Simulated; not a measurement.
# CaPd3O4: structure and electronic properties, part 3 of 3

Aim: for CaPd3O4, relax cell and atoms and compute bands, density of states and charges.

DFT LDA, scalar-relativistic, plane waves, PAW. The steps go on from the part before.

### Step 5. Static run: bands, density of states and charges

The input, input.yaml:

```yaml
crystal:
  lattice:
    - [5.6649121281, 0.0, 0.0]
    - [0.0, 5.6649121281, 0.0]
    - [0.0, 0.0, 5.6649121281]
  atoms:
    - { symbol: Ca, position: [0.0, 0.0, 0.0] }
    - { symbol: Ca, position: [0.5, 0.5, 0.5] }
    - { symbol: Pd, position: [0.25, 0.0, 0.5] }
    - { symbol: Pd, position: [0.5, 0.75, 0.0] }
    - { symbol: Pd, position: [0.75, 0.0, 0.5] }
    - { symbol: Pd, position: [0.5, 0.25, 0.0] }
    - { symbol: Pd, position: [0.0, 0.5, 0.75] }
    - { symbol: Pd, position: [0.0, 0.5, 0.25] }
    - { symbol: O, position: [0.25, 0.25, 0.25] }
    - { symbol: O, position: [0.25, 0.75, 0.75] }
    - { symbol: O, position: [0.75, 0.75, 0.25] }
    - { symbol: O, position: [0.75, 0.25, 0.75] }
    - { symbol: O, position: [0.75, 0.75, 0.75] }
    - { symbol: O, position: [0.75, 0.25, 0.25] }
    - { symbol: O, position: [0.25, 0.25, 0.75] }
    - { symbol: O, position: [0.25, 0.75, 0.25] }
basis:
  ecutwfc: 420
kpoints:
  mp_grid: { grid: [6, 6, 6] }
  band_path:
    path:
      - [[0.0, 0.0, 0.0], [0.0, 0.5, 0.0], [0.5, 0.5, 0.0], [0.0, 0.0, 0.0], [0.5, 0.5, 0.5], [0.0, 0.5, 0.0]]
      - [[0.5, 0.5, 0.5], [0.5, 0.5, 0.0]]
    npoints: 10
hamiltonian:
  xc: lda
scf:
  occupations: { method: gaussian, width: 0.1 }
  n_extra_bands: 40
output:
  forces: true
  stress: true
  eigenvalues: true
  populations: true
  dos: { projected: true, de: 0.02, nscf_kmesh: { grid: [9, 9, 9] } }
  bader: false
  write_density: true
  write_potential: true
  elf: true
  volumetric_format: npy
```

Launch:

```
dft run input.yaml --threads 4 --pin off --max-ram 10240MiB --backend cpu --events-out ev --progress --plain --runs-dir out
```

What it wrote:

```text
Warning: RAYON_NUM_THREADS=4 ignored (pool sized by the plan → 4); use --threads N
scf.n_extra_bands = 40 over 88 filled bands (N_el = 176.0): the run solves 128 bands
Engine: dft, aarch64-unknown-linux-gnu
Pseudopotentials: kind: paw
Pseudopotential: Ca, paw, valence charge 10, recommended cutoff 420 eV (normal), Ca.paw
Pseudopotential: Pd, paw, valence charge 18, recommended cutoff 420 eV (normal), Pd.paw
Pseudopotential: O, paw, valence charge 6, recommended cutoff 420 eV (normal), O.paw
Functional definition: SPW92
  exchange = slater_x
  correlation = pw_c
Crystal: 16 atoms, lattice volume = 181.794 Å³
Basis set: ecut = 420 eV, 3575 PW (Γ)
Bands: 128, of which v1, the nominal top of the filled ones, is band 88 counted from 1 (87 counted from 0)
Symmetry: 48 space group operations
Space group: Pm-3n (ITA 223), of the structure as read, at distance tolerance 5.7e-5 Å
k-points: 20 of 216
Non-local potential: Ca, projectors of the file, l = 0: 3, l = 1: 2, l = 2: 2
Non-local potential: Pd, projectors of the file, l = 0: 2, l = 1: 2, l = 2: 2, l = 3: 1
Non-local potential: O, projectors of the file, l = 0: 2, l = 1: 2, l = 2: 1
PAW form: soft (Blöchl's): semilocal exchange-correlation on the pseudo side does not see the compensation charge
PAW frozen core: Ca, regenerated for the run's functional, and the local potential with it (the file was generated under x = pbe(κ = 0.804, μ = 0.2195149727645171), c = pbe(β = 0.06672455060314922))
PAW frozen core: Pd, regenerated for the run's functional, and the local potential with it (the file was generated under x = pbe(κ = 0.804, μ = 0.2195149727645171), c = pbe(β = 0.06672455060314922))
PAW frozen core: O, regenerated for the run's functional, and the local potential with it (the file was generated under x = pbe(κ = 0.804, μ = 0.2195149727645171), c = pbe(β = 0.06672455060314922))
PAW one-centre angular grid: Ca, 110 points (default); XC on 64 Gauss nodes
PAW one-centre angular grid: Pd, 590 points (default); XC on 64 Gauss nodes
PAW one-centre angular grid: O, 110 points (default); XC on 64 Gauss nodes
Initial density: superposition of atomic densities (neutral atoms: chi_scale 0, normalization atom), corrected by the library's trained network
Initial wavefunctions: pseudopotential atomic-orbital guess
Functional: x = slater, c = lda
SCF iter   1: F=—  HF=-49055.440005 eV  |F-HF|=—  |Δ(HF+E_count)|=         —  Δρ=1.88e-2  dr2=4.11e-1  ethr=1.77e-3  ⟨swp⟩=5.4  Hψ=10324  notcnv=0  defer=412
preconditioner: auto → Kerker (q_TF=auto, 2.714 Å⁻¹)  [metal: Δε(μ)=0.090 eV  Ē_g=15.600 eV  σ=0.100 eV  W_gap=0.42  n_scr=56 (ndim 8)  ℏωp=30.7 eV  f_vac=0.000  D(μ)=1.82/eV (n_scr^D=6)]
SCF iter   2: F=—  HF=-49055.332076 eV  |F-HF|=—  |Δ(HF+E_count)|=   1.08e-1  Δρ=8.72e-3  dr2=1.06e-1  ethr=2.34e-4  ⟨swp⟩=1.5  Hψ=3006  notcnv=0  defer=492
SCF iter   3: F=—  HF=-49055.300669 eV  |F-HF|=—  |Δ(HF+E_count)|=   3.14e-2  Δρ=1.55e-3  dr2=3.07e-3  ethr=6.03e-5  ⟨swp⟩=2.0  Hψ=2995  notcnv=0  defer=492
SCF iter   4: F=—  HF=-49055.300083 eV  |F-HF|=—  |Δ(HF+E_count)|=   5.86e-4  Δρ=4.14e-4  dr2=5.23e-4  ethr=1.75e-6  ⟨swp⟩=1.1  Hψ=1954  notcnv=0  defer=492
SCF iter   5: F=—  HF=-49055.299942 eV  |F-HF|=—  |Δ(HF+E_count)|=   1.41e-4  Δρ=1.28e-4  dr2=6.80e-5  ethr=2.97e-7  ⟨swp⟩=2.0  Hψ=2947  notcnv=0  defer=492
SCF iter   6: F=—  HF=-49055.299930 eV  |F-HF|=—  |Δ(HF+E_count)|=   1.23e-5  Δρ=4.27e-5  dr2=7.75e-6  ethr=3.86e-8  ⟨swp⟩=2.0  Hψ=2754  notcnv=0  defer=492
SCF iter   7: F=—  HF=-49055.299927 eV  |F-HF|=—  |Δ(HF+E_count)|=   3.11e-6  Δρ=1.51e-5  dr2=7.07e-7  ethr=4.40e-9  ⟨swp⟩=2.0  Hψ=3106  notcnv=0  defer=492
SCF iter   8: F=-49055.299926 eV  HF=-49055.299926 eV  |F-HF|=1.27e-9  |Δ(HF+E_count)|=   2.35e-7  Δρ=2.97e-6  dr2=1.53e-8  ethr=5.68e-11  ⟨swp⟩=15.7  Hψ=19090  notcnv=0
SCF 1 converged in 8 iterations: F = -49055.299926 eV  dr2 = 1.53e-8
NSCF: frozen V_eff on 62 k-points
NSCF: frozen V_eff on 35 k-points
SCF converged after 8 iterations
Free energy (F): -49055.299926 eV
Harris-Foulkes:  -49055.299926 eV  (|F-HF|=1.27e-9)
Internal energy: -49055.290031 eV  (E = F + TS)
E sigma→0 (E₀):  -49055.294978 eV
Entropy (-TS):   -0.009896 eV (-0.618 meV/atom)
Fermi energy:    14.681119 eV
--- Per-component energies (eV) ---
  E_band       = -1356.118575
  E_kinetic    = 5028.179203
  E_local      = -15943.266495  (includes V_loc(G=0)·N_el)
  E_nonlocal   = 1874.391269
  E_hartree    = 6224.170974
  E_xc         = -1857.437498
  E_vxc        = -2355.125952  (∫ρ·V_xc dr)
  E_paw        = -24541.494085  (= ΣΔE_a)
  E_vpaw       = -2408.659743  (= ΣTr[D̂ρ^β])
  E_aug_tail   = 0.020813  (compensation charges beyond the density's cutoff)
  E_ewald      = -19845.280318
  E_core_change = 5.426106  (= ΣΔE_core)
  E_smearing   = -0.009896  (= −TS)
  E_closure    = 0.000000  (closes the sum)
  Σ components = -49055.299926   (vs F -49055.299926, Δ=0.00e0)
--- Forces (eV/Å), atoms counted from 1 ---
  atom   1  Ca     0.00000000     0.00000000    -0.00000000
  atom   2  Ca     0.00000000    -0.00000000     0.00000000
  atom   3  Pd     0.00000000     0.00000000     0.00000000
  atom   4  Pd    -0.00000000     0.00000000     0.00000000
  atom   5  Pd     0.00000000    -0.00000000     0.00000000
  atom   6  Pd     0.00000000    -0.00000000     0.00000000
  atom   7  Pd    -0.00000000     0.00000000     0.00000000
  atom   8  Pd    -0.00000000     0.00000000    -0.00000000
  atom   9  O     -0.00000000     0.00000000     0.00000000
  atom  10  O      0.00000000     0.00000000     0.00000000
  atom  11  O      0.00000000    -0.00000000     0.00000000
  atom  12  O     -0.00000000     0.00000000     0.00000000
  atom  13  O      0.00000000    -0.00000000    -0.00000000
  atom  14  O     -0.00000000     0.00000000    -0.00000000
  atom  15  O     -0.00000000     0.00000000     0.00000000
  atom  16  O      0.00000000     0.00000000    -0.00000000
  max |Σ_I F_I| component: 1.06e-17 eV/Å
--- Stress (GPa, compression-positive) ---
        0.010231       0.000000       0.000000
       -0.000000       0.010231       0.000000
        0.000000       0.000000       0.010231
  P = ⅓ Tr σ = 0.0102 GPa (0.102 kbar)
--- Band table (eV; the first three rows and the last of 20) ---
  k-point 0: bands = ["-70.2661", "-70.2639", "-70.2639", "-70.2529", "-70.2529", "-70.2529", "-36.2882", "-36.2882", "-36.2882", "-36.2659", "-36.2659", "-36.2659", "-36.2600", "-36.2600", "-36.2600", "-36.2541", "-36.2541", "-36.2541", "-35.7168", "-35.7168", "-35.7092", "-35.5589", "-35.5589", "-35.5589", "-24.4778", "-24.4737", "-6.3013", "-6.3013", "-6.3013", "-5.8822", "-5.8822", "-5.8822", "-5.1113", "-4.0908", "-3.9811", "-3.9811", "-3.9811", "-3.6680", "-3.6680", "-3.6680", "6.6530", "6.6530", "7.2891", "7.4838", "7.4838", "7.4838", "7.5699", "7.5699", "8.1576", "8.1576", "8.1576", "8.1728", "8.1728", "8.1728", "9.3965", "9.3965", "9.3965", "10.1295", "10.1675", "10.1675", "10.6732", "10.6732", "10.6732", "11.2048", "11.2048", "11.2048", "11.3324", "11.3324", "11.3324", "11.7649", "11.7649", "11.7669", "11.7669", "11.7669", "12.1041", "12.5180", "12.5180", "12.5180", "13.4643", "13.4643", "13.4643", "13.5898", "13.5898", "13.5898", "13.7361", "13.9381", "14.8049", "14.8049", "14.8049", "16.5391", "16.5391", "16.5391", "16.8431", "16.8431", "17.1408", "17.1408", "17.2145", "20.1397", "20.1397", "20.3169", "20.3169", "20.3169", "20.9811", "21.2654", "21.2654", "21.2654", "21.9081", "21.9081", "22.2212", "22.2212", "22.2212", "23.4680", "23.5677", "23.5677", "26.3416", "26.3416", "26.3416", "27.2342", "27.2342", "27.2342", "27.2503", "27.2503", "27.2503", "28.3932", "28.8329", "28.8329", "28.8329", "30.0738"]
  k-point 1: bands = ["-70.2658", "-70.2640", "-70.2633", "-70.2536", "-70.2529", "-70.2529", "-36.2884", "-36.2884", "-36.2863", "-36.2667", "-36.2667", "-36.2651", "-36.2619", "-36.2584", "-36.2584", "-36.2549", "-36.2546", "-36.2546", "-35.7164", "-35.7133", "-35.7027", "-35.5693", "-35.5588", "-35.5588", "-24.4774", "-24.4739", "-6.2923", "-6.2767", "-6.2767", "-5.9580", "-5.9135", "-5.9135", "-4.9739", "-4.0836", "-3.9906", "-3.9906", "-3.9885", "-3.7541", "-3.6494", "-3.6494", "6.6854", "6.7611", "7.2916", "7.4276", "7.4276", "7.4652", "7.5180", "7.5985", "7.9784", "7.9784", "8.1147", "8.3851", "8.5780", "8.5780", "9.2165", "9.2165", "9.4261", "9.9930", "10.1639", "10.1737", "10.5462", "10.5462", "10.6878", "11.0219", "11.0884", "11.0884", "11.3310", "11.5229", "11.5229", "11.7128", "11.7945", "11.8608", "11.8608", "11.8706", "11.9611", "12.5898", "12.5898", "12.6362", "13.2238", "13.4143", "13.4143", "13.5461", "13.5461", "13.5614", "13.8666", "14.0691", "14.2144", "14.7673", "14.7673", "16.3411", "16.5030", "16.5030", "17.1059", "17.1507", "17.1595", "17.3740", "17.4593", "20.0525", "20.0894", "20.3191", "20.3946", "20.3946", "20.4847", "21.1511", "21.3172", "21.3172", "21.6495", "22.1154", "22.2750", "22.3267", "22.3267", "23.4497", "23.6345", "24.0231", "26.0586", "26.0586", "26.6985", "26.8074", "27.0321", "27.0321", "27.2327", "27.2327", "27.3947", "29.0783", "29.1743", "29.1743", "29.2500", "30.0917"]
  k-point 2: bands = ["-70.2652", "-70.2643", "-70.2615", "-70.2558", "-70.2529", "-70.2529", "-36.2890", "-36.2890", "-36.2812", "-36.2672", "-36.2672", "-36.2671", "-36.2630", "-36.2570", "-36.2565", "-36.2565", "-36.2555", "-36.2555", "-35.7155", "-35.7132", "-35.6754", "-35.5979", "-35.5589", "-35.5589", "-24.4765", "-24.4745", "-6.2607", "-6.2083", "-6.2083", "-6.0901", "-5.9951", "-5.9951", "-4.6692", "-4.0636", "-4.0087", "-4.0069", "-4.0069", "-3.9890", "-3.6152", "-3.6152", "6.7607", "6.8666", "7.3025", "7.3025", "7.3510", "7.4114", "7.5467", "7.8513", "8.0026", "8.0899", "8.0899", "8.7651", "8.7651", "8.7918", "9.1482", "9.1482", "9.2957", "9.4100", "10.1939", "10.2089", "10.3313", "10.3313", "10.7696", "10.7696", "10.7793", "11.2960", "11.3510", "11.4520", "11.5966", "11.8029", "11.8029", "11.8636", "12.0402", "12.0777", "12.0777", "12.7711", "12.7762", "12.7762", "13.0006", "13.0914", "13.3190", "13.3190", "13.4290", "13.4290", "13.5746", "13.8087", "14.5867", "14.6667", "14.6667", "15.8261", "16.4340", "16.4340", "17.1911", "17.1976", "17.7571", "18.0651", "18.1637", "19.5174", "19.8040", "19.8792", "20.6084", "20.6084", "20.7185", "20.8924", "21.1271", "21.2353", "21.2353", "21.8163", "22.6233", "22.8012", "22.8012", "23.2105", "24.1170", "25.0701", "25.2475", "25.2475", "26.1368", "26.9537", "26.9537", "27.2016", "27.2016", "27.6194", "27.8458", "29.4832", "29.4832", "29.5796", "29.7414", "30.1723"]
  k-point 19: bands = ["-70.2588", "-70.2588", "-70.2588", "-70.2588", "-70.2588", "-70.2588", "-36.2861", "-36.2861", "-36.2670", "-36.2670", "-36.2670", "-36.2670", "-36.2670", "-36.2670", "-36.2577", "-36.2577", "-36.2577", "-36.2577", "-35.6368", "-35.6368", "-35.6368", "-35.6368", "-35.6368", "-35.6368", "-24.4749", "-24.4749", "-6.1458", "-6.1458", "-6.1458", "-6.1458", "-6.1458", "-6.1458", "-4.0244", "-4.0244", "-4.0244", "-4.0244", "-4.0244", "-4.0244", "-3.8892", "-3.8892", "6.9753", "6.9753", "6.9753", "6.9753", "6.9753", "6.9753", "8.9327", "8.9327", "8.9327", "8.9327", "8.9327", "8.9327", "9.2254", "9.2254", "9.2254", "9.2254", "9.3244", "9.3244", "9.4790", "9.4790", "9.4790", "9.4790", "9.4790", "9.4790", "11.5526", "11.5526", "11.5526", "11.5526", "11.5526", "11.5526", "12.5673", "12.5673", "12.5673", "12.5673", "12.6614", "12.6614", "12.6614", "12.6614", "12.6614", "12.6614", "13.1176", "13.1176", "13.1176", "13.1176", "13.1176", "13.1176", "13.2527", "13.2527", "15.7285", "15.7285", "15.7285", "15.7285", "15.7285", "15.7285", "19.8950", "19.8950", "19.8950", "19.8950", "20.5953", "20.5953", "20.5953", "20.5953", "20.5953", "20.5953", "21.3706", "21.3706", "21.3706", "21.3706", "21.3706", "21.3706", "22.6624", "22.6624", "27.0808", "27.0808", "27.0808", "27.0808", "27.0808", "27.0808", "28.4518", "28.4518", "28.4518", "28.4518", "28.4518", "28.4518", "29.4018", "29.4018", "29.4018", "29.4018"]
--- Löwdin populations: 16 sites ---
  site symbol       q [e]
     0     Ca      8.5823
     1     Ca      8.5823
     2     Pd     16.7664
     3     Pd     16.7664
     4     Pd     16.7664
     5     Pd     16.7664
     6     Pd     16.7664
     7     Pd     16.7664
     8      O      7.0027
     9      O      7.0027
    10      O      7.0027
    11      O      7.0027
    12      O      7.0027
    13      O      7.0027
    14      O      7.0027
    15      O      7.0027
  spilling = 0.012587 (of n_electrons = 176.000000)
```

Run time: 71 s. Hardware: 4 threads of Arm Neoverse N1, shared host; peak memory 1.3 GiB.

By site:

| atom | Löwdin electrons |
| --- | --- |
| Ca1 | 8.58 |
| Ca2 | 8.58 |
| Pd3 | 16.77 |
| Pd4 | 16.77 |
| Pd5 | 16.77 |
| Pd6 | 16.77 |
| Pd7 | 16.77 |
| Pd8 | 16.77 |
| O9 | 7.00 |
| O10 | 7.00 |
| O11 | 7.00 |
| O12 | 7.00 |
| O13 | 7.00 |
| O14 | 7.00 |
| O15 | 7.00 |
| O16 | 7.00 |

The Löwdin counts miss 2.21 of the 176 electrons, which the atomic orbitals do not span, so they are no charges.

From bands.tsv, the levels nearest the Fermi level at the path's corners, in eV from the Fermi level:

```tsv
point	band 85	band 86	band 87	band 88	band 89	band 90	band 91	band 92
Γ	-0.94	-0.74	0.12	0.12	0.12	1.86	1.86	1.86
X	-1.01	-1.01	-0.08	-0.08	0.51	0.51	1.72	1.72
M	-1.06	-0.85	-0.80	-0.79	0.28	0.86	1.38	1.68
Γ	-0.94	-0.74	0.12	0.12	0.12	1.86	1.86	1.86
R	-1.56	-1.56	-1.43	-1.43	1.05	1.05	1.05	1.05
X	-1.01	-1.01	-0.08	-0.08	0.51	0.51	1.72	1.72
R	-1.56	-1.56	-1.43	-1.43	1.05	1.05	1.05	1.05
M	-1.06	-0.85	-0.80	-0.79	0.28	0.86	1.38	1.68
```

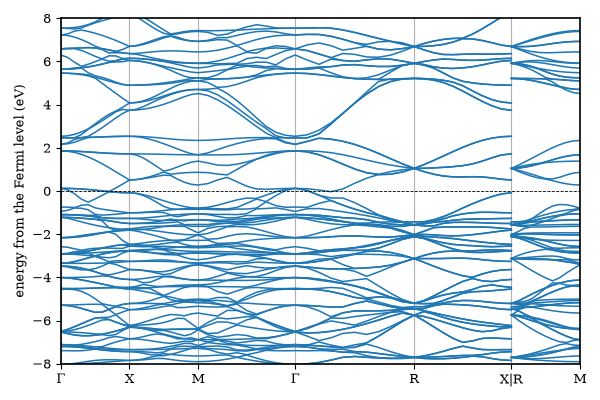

Bands along the path. Deeper bands lie below the window drawn.

States per cell in windows of 1 eV, from dos.tsv and pdos.tsv (zero at the Fermi level):

```csv
from,to,total,Pd 4d,O 2p
-8,-7,13.50,5.03,8.12
-7,-6,10.24,3.24,6.57
-6,-5,12.05,3.31,8.16
-5,-4,11.42,4.97,5.93
-4,-3,9.19,5.89,3.00
-3,-2,17.12,14.12,2.44
-2,-1,16.95,11.23,5.00
-1,0,5.50,3.66,1.35
0,1,3.52,2.04,1.07
1,2,5.40,2.71,2.18
2,3,3.42,1.48,1.54
3,4,2.05,0.15,0.13
4,5,4.59,0.26,0.38
5,6,10.53,0.24,0.41
```

A further 80 or so states lie below the table's range.

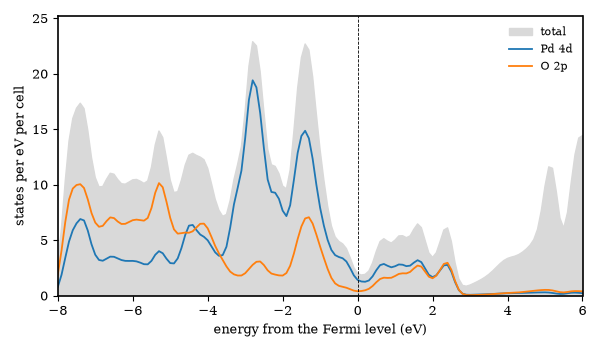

Total and projected density of states, smoothed over about 0.40 eV.

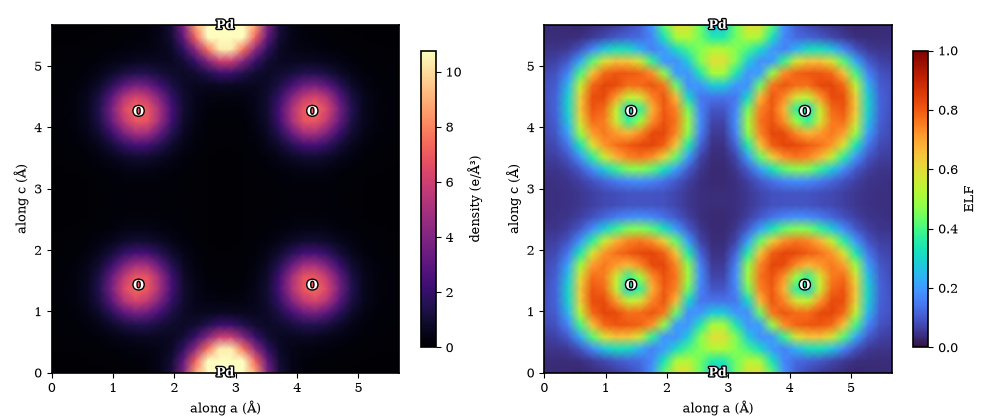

Density (left) and ELF (right) in a lattice plane of the grid's cell (edges 5.66 and 5.66 Å, at 0.250 of the third edge), which holds Pd and O. Only atoms in the plane are labelled; the density scale stops at 10.77 e/Å³. Both are smooth fields of the valence electrons: close to the nuclei they are not physical.

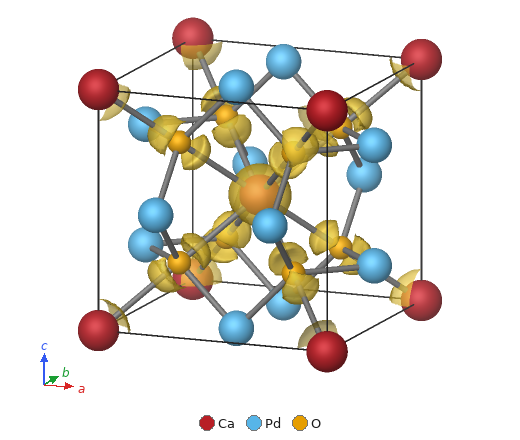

Surface of ELF = 0.82, drawn in one cell.

The highest ELF values outside the cores: 0.88 in the shell around O, 0.6 Å from O.

### Step 6. What came out

This closing draws on all 3 parts. Changes of volume or cell count from the first structure of part 1.

```
                                                               quantity                                                                      value
                                                           relaxed cell  a = 5.665 Å, b = 5.665 Å, c = 5.665 Å, α = 90.00°, β = 90.00°, γ = 90.00°
                                                   space group (0.01 Å)                                                            Pm-3n (No. 223)
                                                                 volume                                                              11.36 Å³/atom
formation energy (elements from runs with the same settings, not shown)                                                              -1.48 eV/atom
                                                                    gap                                                               none (metal)
                                              states at the Fermi level                                                       0.43 per eV per cell
```

**Reading.** Relaxation lowered the volume by 4.2 %. LDA usually gives cells that are too small. Measured lattice constant a of CaPd3O4: 5.747 Å (powder; quoted in “Bonding and Electronic Nature of the Anionic Framework in LaPd3S4”, 2022, arxiv:2207.03387). This calculation gives 5.665 Å (-1.4 %). That is the cell relaxed with LDA, without thermal expansion or zero-point motion. Bands cross the Fermi level: a metal at this level of theory. Of the projected weight within 0.25 eV of the Fermi level, the largest part is Pd 4d (74 %). Against the measured gap of CaPd3O4, 0.25 eV (from transport; ceramic; quoted in “Electron-phonon coupling in APd3O4: A = Ca, Sr, and Sr0.85Li0.15”, 2020, arxiv:2010.08813), the calculated 0.00 eV is off by -0.25 eV. It is a Kohn-Sham gap, without temperature or zero-point motion. CaPd3O4 is measured to have a gap, so the metal found with LDA is a failure of that level.
